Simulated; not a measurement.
# Na₂SnF₆: crystal structure

Na₂SnF₆ (space group P4₂/mnm, No. 136), a = 4.949 Å and c = 9.912 Å. This is the relaxed structure, by LDA.

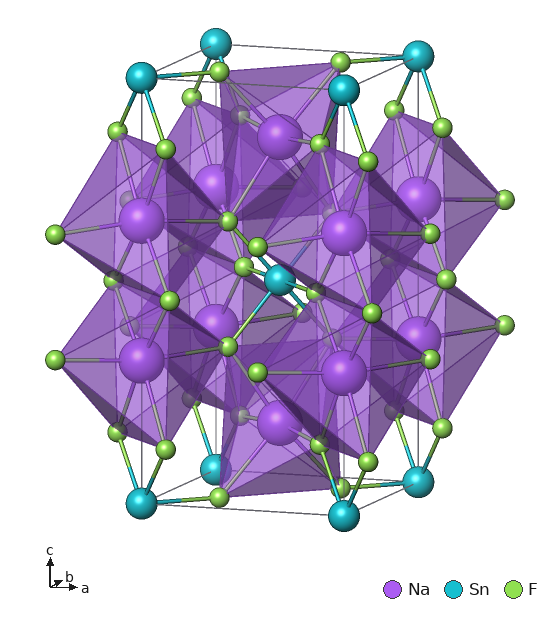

The Na atoms sit inside the shaded polyhedra. The frame is the conventional cell. Atoms beyond the cell are drawn where they complete the neighbours of those inside.

Around each Na lie six F, at the corners of a distorted octahedron, 2.19–2.28 Å away. Each Sn has six F neighbours, 1.97 Å away, at the corners of an octahedron. The NaF₆ octahedra share edges and corners with one another. No two SnF₆ octahedra have an atom in common. Each F is bound to two Na and one Sn. Taken together, the bonds run through the whole crystal in three dimensions.

The conventional cell holds 2 formula units in 242.8 Å³, which makes a density of 3.81 g/cm³. Whether Na₂SnF₆ takes this structure at room conditions isn't tested here.

Cost of the run (cell relaxation, LDA, Na2SnF6, 18 atoms, k-mesh 6×6×3, cutoff 420 eV): 41 s of wall time on 1 thread of AMD EPYC 9R45 (Zen 5), shared host.
